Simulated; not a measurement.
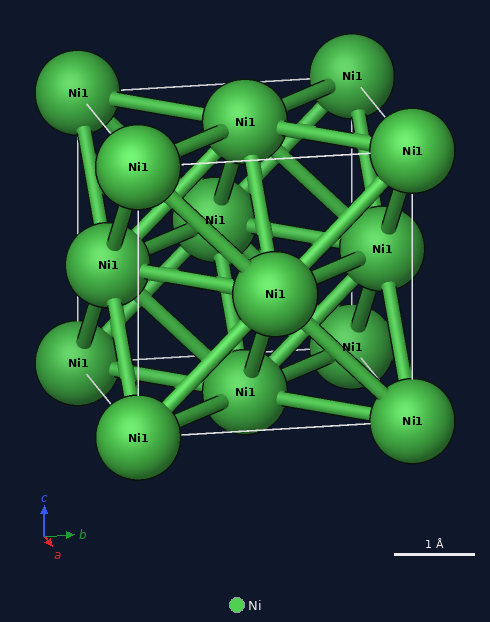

**Figure 1.** The starting structure (ball-and-stick view of the cell 4 times as large as that of the calculation, set on its symmetry axes, seen slightly off an axis; atoms are numbered from 1 in the order of the input). Near neighbours in the crystal (not all of them lie inside the picture): Ni has 12 Ni at 2.49 Å.

Geometry relaxation, with input and output: Ni (part 1 of 2)

The run: geometry relaxation of Ni (Fm-3m, 1 atom in the cell). Method and program: DFT, PBE, plane waves, PAW, spin-polarised.

The structure derives from a Materials Project entry. Figures and captions count atoms from 1; the log counts them from 0 in places.

### Input
```yaml
crystal:
  lattice:
    - [0.0, 1.759972527, 1.759972527]
    - [1.759972527, 0.0, 1.759972527]
    - [1.759972527, 1.759972527, 0.0]
  atoms:
    - { symbol: Ni, position: [0.0, 0.0, 0.0], spin: 0.84 }
basis:
  ecutwfc: 420
kpoints:
  mp_grid: { grid: [20, 20, 20] }
hamiltonian:
  xc: pbe
scf:
  occupations: { method: gaussian, width: 0.1 }
output:
  forces: true
  stress: true
  eigenvalues: true
  populations: true
  write_density: true
  write_potential: true
  elf: true
  volumetric_format: npy
magnetization:
  spin_polarized: true
relax:
  adjacent_minimum: "off"
  f_tol: 0.005
  max_steps: 80
  cell: { stress_tol: 0.05 }
```

Machine: 4 threads of Intel Xeon @ 2.70GHz, 189 GiB of memory available, shared host.

Run as:
```bash
dft run input.yaml --threads 4 --pin off --max-ram 8192MiB --backend cpu --events-out ev --progress --plain --runs-dir out
```

### What the program printed
```
Engine: dft, x86_64-unknown-linux-gnu
Pseudopotentials: kind: paw
Pseudopotential: Ni, paw, valence charge 18, recommended cutoff 420 eV (normal), Ni.paw
Functional definition: PBE
  parameter kappa = 0.804
  parameter beta = 0.06672455060314922
  exchange = pbe_x(kappa = kappa, mu = beta*pi^2/3)
  correlation = pbe_c(beta = beta)
Crystal: 1 atoms, lattice volume = 10.903 Å³
Basis set: ecut = 420 eV, 181 PW (Γ), exchange–correlation on 36×36×36 points (8 copies of the dense FFT grid, shifted against one another)
Bands: 14, of which v1, the nominal top of the filled ones, is band 9 counted from 1 (8 counted from 0)
Symmetry: 48 space group operations
Space group: Fm-3m (ITA 225), of the structure as read, at distance tolerance 2.2e-5 Å
Magnetic group: BNS 225.116 (UNI 1618), of the structure as read, at distance tolerance 2.2e-5 Å
k-points: 256 of 8000
Non-local potential: Ni, projectors of the file, l = 0: 3, l = 1: 2, l = 2: 3, l = 3: 1
PAW form: soft (Blöchl's): semilocal exchange-correlation on the pseudo side does not see the compensation charge
PAW one-centre angular grid: Ni, 590 points (default); XC on 64 Gauss nodes
Initial density: superposition of atomic densities (chi_scale 0.1, normalization cell)
Starting moments: Σ|m| = 0.84 μB on 1 of 1 site
Initial wavefunctions: pseudopotential atomic-orbital guess
Functional: x = pbe(κ = 0.804, μ = 0.2195149727645171), c = pbe(β = 0.06672455060314922)
SCF iter   1: F=—  HF=-5839.009456 eV  |F-HF|=—  |Δ(HF+E_count)|=         —  Δρ=7.53e-2 (↑2.65e-2 ↓7.53e-2)  dr2=6.78e-1  dr2_m=6.14e-2  M=0.838 μB ∫|m|=0.893 μB  β_m=0.30  ethr=3.10e-3  ⟨swp⟩=5.3  Hψ=37739  notcnv=0
Mixer restart at iter 1: flushing history
preconditioner: auto → none  [metal: Δε(μ)=0.007 eV  Ē_g=15.884 eV  σ=0.100 eV  W_gap=0.04  n_scr=0 (ndim 8)  ℏωp=35.6 eV  f_vac=0.000  D(μ)=1.53/eV (n_scr^D=14)]
SCF iter   2: F=—  HF=-5838.871509 eV  |F-HF|=—  |Δ(HF+E_count)|=   1.38e-1  Δρ=4.78e-2 (↑4.78e-2 ↓2.91e-2)  dr2=2.88e-1  dr2_m=1.38e-2  M=0.777 μB ∫|m|=0.846 μB  β_m=0.25  ethr=3.10e-3  ⟨swp⟩=2.6  Hψ=15165  notcnv=0  defer=264
SCF iter   3: F=—  HF=-5839.049962 eV  |F-HF|=—  |Δ(HF+E_count)|=         —  Δρ=1.68e-2 (↑1.68e-2 ↓1.38e-2)  dr2=2.85e-2  dr2_m=4.67e-3  M=0.744 μB ∫|m|=0.814 μB  β_m=0.25  ethr=1.60e-3  ⟨swp⟩=2.5  Hψ=12179  notcnv=0  defer=266
Mixer restart at iter 3: flushing history
SCF iter   4: F=—  HF=-5839.272554 eV  |F-HF|=—  |Δ(HF+E_count)|=   2.23e-1  Δρ=1.30e-2 (↑9.50e-3 ↓1.30e-2)  dr2=1.68e-2  dr2_m=2.82e-3  M=0.718 μB ∫|m|=0.793 μB  β_m=0.58  ethr=1.58e-4  ⟨swp⟩=2.6  Hψ=12395  notcnv=0  defer=271
SCF iter   5: F=—  HF=-5839.675208 eV  |F-HF|=—  |Δ(HF+E_count)|=   4.03e-1  Δρ=1.49e-2 (↑4.41e-3 ↓1.49e-2)  dr2=2.24e-2  dr2_m=3.92e-3  M=0.656 μB ∫|m|=0.744 μB  β_m=0.45  ethr=9.33e-5  ⟨swp⟩=2.1  Hψ=14087  notcnv=0  defer=276
SCF iter   6: F=-5839.664565 eV  HF=-5839.747192 eV  |F-HF|=8.26e-2  |Δ(HF+E_count)|=   7.20e-2  Δρ=1.88e-2 (↑1.65e-2 ↓1.88e-2)  dr2=7.11e-2  dr2_m=1.62e-4  M=0.650 μB ∫|m|=0.743 μB  β_m=0.79  ethr=9.33e-5  ⟨swp⟩=2.0  Hψ=17042  notcnv=0  defer=283
SCF iter   7: F=-5839.725030 eV  HF=-5839.725761 eV  |F-HF|=7.31e-4  |Δ(HF+E_count)|=   2.14e-2  Δρ=2.93e-3 (↑7.22e-4 ↓2.93e-3)  dr2=8.00e-4  dr2_m=1.39e-4  M=0.638 μB ∫|m|=0.730 μB  β_m=0.67  ethr=9.33e-5  ⟨swp⟩=2.4  Hψ=14251  notcnv=0  defer=293
SCF iter   8: F=-5839.725544 eV  HF=-5839.725560 eV  |F-HF|=1.60e-5  |Δ(HF+E_count)|=   2.01e-4  Δρ=1.25e-3 (↑2.06e-4 ↓1.25e-3)  dr2=1.12e-4  dr2_m=3.69e-5  M=0.639 μB ∫|m|=0.731 μB  β_m=0.84  ethr=4.45e-6  ⟨swp⟩=1.0  Hψ=8418  notcnv=0  defer=293
SCF iter   9: F=-5839.725607 eV  HF=-5839.725607 eV  |F-HF|=7.40e-8  |Δ(HF+E_count)|=   4.76e-5  Δρ=7.57e-5 (↑1.48e-5 ↓7.57e-5)  dr2=2.92e-7  dr2_m=1.66e-7  M=0.638 μB ∫|m|=0.731 μB  β_m=0.78  ethr=6.20e-7  ⟨swp⟩=2.2  Hψ=9466  notcnv=0  defer=291
SCF iter  10: F=-5839.725607 eV  HF=-5839.725607 eV  |F-HF|=4.46e-8  |Δ(HF+E_count)|=   1.45e-7  Δρ=3.83e-5 (↑1.60e-5 ↓3.83e-5)  dr2=1.89e-7  dr2_m=1.56e-8  M=0.638 μB ∫|m|=0.731 μB  β_m=0.89  ethr=1.62e-9  ⟨swp⟩=2.0  Hψ=11293  notcnv=0  defer=291
SCF iter  11: F=-5839.725607 eV  HF=-5839.725607 eV  |F-HF|=5.27e-9  |Δ(HF+E_count)|=   4.44e-8  Δρ=1.29e-5 (↑5.15e-6 ↓1.29e-5)  dr2=2.01e-8  dr2_m=1.88e-9  M=0.638 μB ∫|m|=0.731 μB  β_m=0.95  ethr=1.05e-9  ⟨swp⟩=1.5  Hψ=8247  notcnv=0  defer=291
SCF iter  12: F=-5839.725607 eV  HF=-5839.725607 eV  |F-HF|=9.53e-10  |Δ(HF+E_count)|=   6.00e-9  Δρ=2.82e-6 (↑1.57e-6 ↓2.82e-6)  dr2=1.24e-9  dr2_m=5.23e-11  M=0.638 μB ∫|m|=0.731 μB  ethr=1.12e-10  ⟨swp⟩=7.4  Hψ=39071  notcnv=0
at 1 of the mixer's solves, the last at iteration 5, it left a direction of its history that read negative out of its fit and stepped the other way along it
SCF 1 converged in 12 iterations: F = -5839.725607 eV  dr2 = 1.24e-9
  greatest PAW one-centre occupation: 1.001 electrons in one spin orbital (limit 2), on the Ni atom at site 0 (counted from 0), in its partial waves of l = 1
relax step   1: F+E_penalty+E_count = -5839.72560747 eV  Δ(F+E_penalty+E_count) = +0.000e0 eV  max|allowed force component| = 0.000e0 eV/Å  Δτ_max = 0.0000 Å  P = -0.243 GPa  Ω = 10.903 Å³  (12 SCF iters, dr2 threshold 1.00e-7 eV, accepted)
Crystal: 1 atoms, lattice volume = 10.896 Å³
Initial density: handed on by an earlier stage of this run
Starting moments: Σ|m| = 0.84 μB on 1 of 1 site; this step starts from the density that it was given
Initial wavefunctions: those handed on with the density
iter 1 solved again at ethr=1.72e-8 eV; its pass at ethr=3.10e-3 eV (dr2=3.09e-6 eV) is discarded
SCF iter   1: F=—  HF=-5839.725618 eV  |F-HF|=—  |Δ(HF+E_count)|=         —  Δρ=1.14e-4 (↑9.48e-5 ↓1.14e-4)  dr2=2.82e-6  dr2_m=1.11e-8  M=0.638 μB ∫|m|=0.731 μB  β_m=0.65  ethr=1.72e-8  ⟨swp⟩=2.3  Hψ=43064  notcnv=0
preconditioner: auto → none  [metal: Δε(μ)=0.003 eV  Ē_g=16.721 eV  σ=0.100 eV  W_gap=0.02  n_scr=0 (ndim 8)  ℏωp=35.6 eV  f_vac=0.000  D(μ)=1.71/eV (n_scr^D=26)]
SCF iter   2: F=—  HF=-5839.725619 eV  |F-HF|=—  |Δ(HF+E_count)|=   1.43e-6  Δρ=1.89e-4 (↑1.66e-4 ↓1.89e-4)  dr2=7.15e-6  dr2_m=1.71e-8  M=0.638 μB ∫|m|=0.731 μB  β_m=0.30  ethr=1.57e-8  ⟨swp⟩=2.1  Hψ=11347  notcnv=0
SCF iter   3: F=—  HF=-5839.725617 eV  |F-HF|=—  |Δ(HF+E_count)|=   2.27e-6  Δρ=6.94e-6 (↑6.94e-6 ↓6.58e-6)  dr2=4.60e-9  dr2_m=1.38e-9  M=0.638 μB ∫|m|=0.731 μB  β_m=0.48  ethr=1.57e-8  ⟨swp⟩=2.1  Hψ=10032  notcnv=0
SCF iter   4: F=—  HF=-5839.725617 eV  |F-HF|=—  |Δ(HF+E_count)|=   2.42e-7  Δρ=1.39e-5 (↑4.24e-6 ↓1.39e-5)  dr2=1.94e-8  dr2_m=3.33e-9  M=0.638 μB ∫|m|=0.731 μB  β_m=0.74  ethr=2.56e-11  ⟨swp⟩=2.0  Hψ=11936  notcnv=0
SCF iter   5: F=—  HF=-5839.725617 eV  |F-HF|=—  |Δ(HF+E_count)|=   1.18e-7  Δρ=1.78e-5 (↑7.55e-6 ↓1.78e-5)  dr2=4.00e-8  dr2_m=3.11e-9  M=0.638 μB ∫|m|=0.731 μB  β_m=0.87  ethr=2.56e-11  ⟨swp⟩=2.1  Hψ=9353  notcnv=0
SCF iter   6: F=—  HF=-5839.725617 eV  |F-HF|=—  |Δ(HF+E_count)|=   6.43e-8  Δρ=1.18e-5 (↑7.53e-6 ↓1.18e-5)  dr2=2.35e-8  dr2_m=5.81e-10  M=0.638 μB ∫|m|=0.730 μB  β_m=0.89  ethr=2.56e-11  ⟨swp⟩=2.7  Hψ=13636  notcnv=0
SCF iter   7: F=-5839.725617 eV  HF=-5839.725617 eV  |F-HF|=2.84e-8  |Δ(HF+E_count)|=   3.08e-8  Δρ=1.52e-5 (↑8.38e-6 ↓1.52e-5)  dr2=3.56e-8  dr2_m=1.35e-9  M=0.638 μB ∫|m|=0.731 μB  ethr=2.56e-11  ⟨swp⟩=4.7  Hψ=34836  notcnv=0
SCF 2 converged in 7 iterations: F = -5839.725617 eV  dr2 = 3.56e-8
relax step   2: F+E_penalty+E_count = -5839.72561741 eV  Δ(F+E_penalty+E_count) = -9.931e-6 eV  max|allowed force component| = 0.000e0 eV/Å  Δτ_max = 0.0000 Å  P = -0.125 GPa  Ω = 10.896 Å³  energy of the carried Pulay correction = +2.408e-6 eV  (7 SCF iters, dr2 threshold 1.00e-7 eV, accepted)
Crystal: 1 atoms, lattice volume = 10.889 Å³
iter 1 solved again at ethr=2.13e-8 eV; its pass at ethr=3.10e-3 eV (dr2=3.83e-6 eV) is discarded
```

Cost: the PBE cell relaxation behind this took 12 s on 4 threads of Intel Xeon at 2.7 GHz. The machine was shared, so the time is rough. The program was a development build.
